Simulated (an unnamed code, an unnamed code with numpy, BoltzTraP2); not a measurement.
# GaN: Seebeck coefficient, 600 K against p-type doping, fitted and tested on a withheld row

System: GaN, 1 Ga and 1 N in the cell, space group F-43m. Cell as run: a = 3.187, b = 3.187, c = 3.187 Å, angles 60.0, 60.0, 60.0°, 2 atoms. From the study “Carriers in GaN”.

Method: DFT PBEsol, scalar-relativistic, plane waves, PAW (unnamed code). Settings shared by all rows: cutoff 420 eV, Gaussian occupations. The valence top is 3-fold degenerate, so holes have several branches whose masses depend on direction. Spin–orbit coupling, left out here, would split a branch off, which lowers the hole density of states and the p-type Seebeck coefficient. Semilocal functionals usually give gaps that are too small, and light masses that are too light along with them. Spin–orbit coupling is left out, which can shift and split bands of the heavier elements. The cell is held at the given size, where this functional leaves a pressure of -1.1 GPa; gaps, masses and elastic constants belong to that cell.

Boltzmann transport in rigid bands with a constant relaxation time, without phonon drag. Mean of the diagonal.

Results; the value marked ? is withheld:

| p-type doping (cm⁻³) | Seebeck coefficient, 600 K (μV/K) |
| --- | --- |
| 1.000e17 | 918.6 |
| 1.000e18 | 720.2 |
| 3.000e18 | ? |
| 1.000e19 | 521.9 |
| 3.000e19 | 427.6 |
| 1.000e20 | 325.1 |
| 3.000e20 | 234.0 |
| 1.000e21 | 143.2 |

**Question.** Choose a law, fit it, and give the withheld Seebeck coefficient, 600 K (p-type doping = 3.000e18 cm⁻³).

**Law.** For a non-degenerate semiconductor the Seebeck coefficient moves by (k/e) ln 10 = 198 μV/K for each decade of carriers, a straight line in log10 n. Only rows with |S| over 200 μV/K (a picked bound, near the onset of degeneracy) and past any maximum of |S| are used. In symbols, S = c0 + c1 log10 n, with Seebeck coefficient, 600 K in μV/K.

**Fit.** Least squares on 6 rows: the means are 18.9923 for log10 n and 524.567 for the value; the sums about the means are Sxx = 8.40871 and Sxy = -1658.59. So c1 = Sxy/Sxx = -197.246 and c0 = 524.567 − c1 × 18.9923 = 4270.74.

```
p-type doping (cm⁻³)  log10 n  computed     fit  computed − fit
            1.000e17       17     918.6  917.56            1.04
            1.000e18       18     720.2  720.31           -0.11
            1.000e19       19     521.9  523.07           -1.17
            3.000e19   19.477     427.6  428.98           -1.38
            1.000e20       20     325.1  325.82           -0.72
            3.000e20   20.477     234.0  231.73            2.27
```

The slope is -197 μV/K a decade, 99 % of the non-degenerate 198.

**Prediction.** At p-type doping = 3.000e18 cm⁻³, log10 n = 18.477, so the law predicts 626.23 μV/K. The computed value is 625.6 μV/K, 0.63 below the prediction (0.1 % of it). The row lies between fitted rows, so this is an interpolation. The miss is smaller than the rms residual of the fit, 1.29.

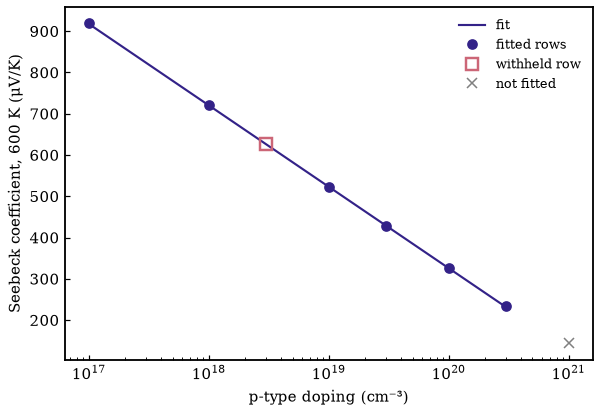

The rows, the fitted law and the withheld row.

Measured cost of this study's runs, whether or not they are used above (unnamed code, PBEsol, GaN, 2 atoms, cutoff 420 eV), all on 4 threads of Intel Xeon Platinum 8488C (Sapphire Rapids), shared host:

| run | k-mesh | dense mesh | wall time |
| --- | --- | --- | --- |
| SCF | 8×8×8 | – | 1.7 s |
| SCF | 10×10×10 | – | 0.82 s |
| SCF, dense-mesh levels and bands, from a saved state | 10×10×10 | 24×24×24 | 2.6 s |
| SCF and states at listed k-points, from a saved state | 10×10×10 | – | 2.5 s |

[Launcher and loader lines and one remark on files are left out of these logs.]

[Logs are printed without paths, hosts, clocks, repeated set-up lines and the standing remarks that a program may print on its own settings, such as how far it seeks lower states.]

[Hosts, paths, dates, database ids (printed as entryN), source tags and the programs' standing remarks are cut or masked in the printed files.]
